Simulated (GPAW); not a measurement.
# X-ray absorption near the K edge of Li with and without a core hole

Li in the cubic space group Fm3̄m; a = 4.404 Å. Nearest to the absorbing atom are 12 Li at 3.11 Å. The Li K edge was computed with LDA in GPAW, from dipole transitions into the empty bands. Each line is drawn as a Gaussian of 0.9 eV full width that widens to 3.5 eV at 25 eV.

Both curves are for the same site and scaled to the same mean over the first 16 eV, so a change of the whole doesn't show. Each counts energy from its own Fermi level.

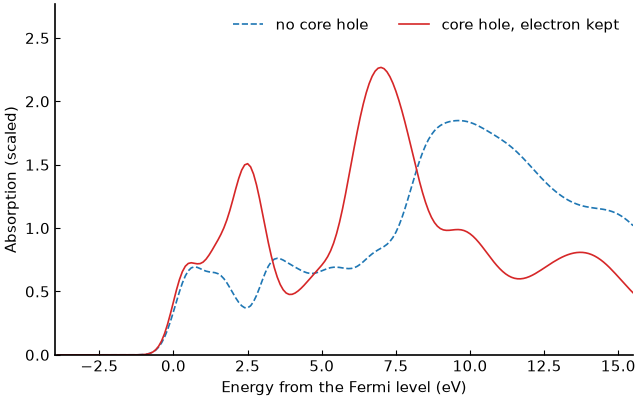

With the hole, the first 6 eV of the scaled curve hold 41 % more weight than without it. Point by point the curves differ by up to 63 % of the greatest height. One expects this: the hole pulls the empty states of its own atom down. The cell is small for a core hole: its images are 6.2 Å away. Li normally takes another structure (Im3̄m).

The underlying crystal structure is not the ambient form of Li, or its cell was measured under non-ambient conditions.

Run times and hardware (GPAW, LDA, Li, cutoff 500 eV), all on 4 MPI ranks of Intel Xeon Platinum 8559C (Emerald Rapids), shared host:

| run | atoms | k-mesh | spectrum's k-mesh | empty bands | core hole | wall time |
| --- | --- | --- | --- | --- | --- | --- |
| SCF | 1 | 10×10×10 | – | – | – | 3.2 s |
| core-level spectrum | 1 | 13×13×13 | 12×12×12 | 16 | – | 8.9 s |
| core-level spectrum | 8 | 5×5×5 | 6×6×6 | 104 | XCH | 24 s |
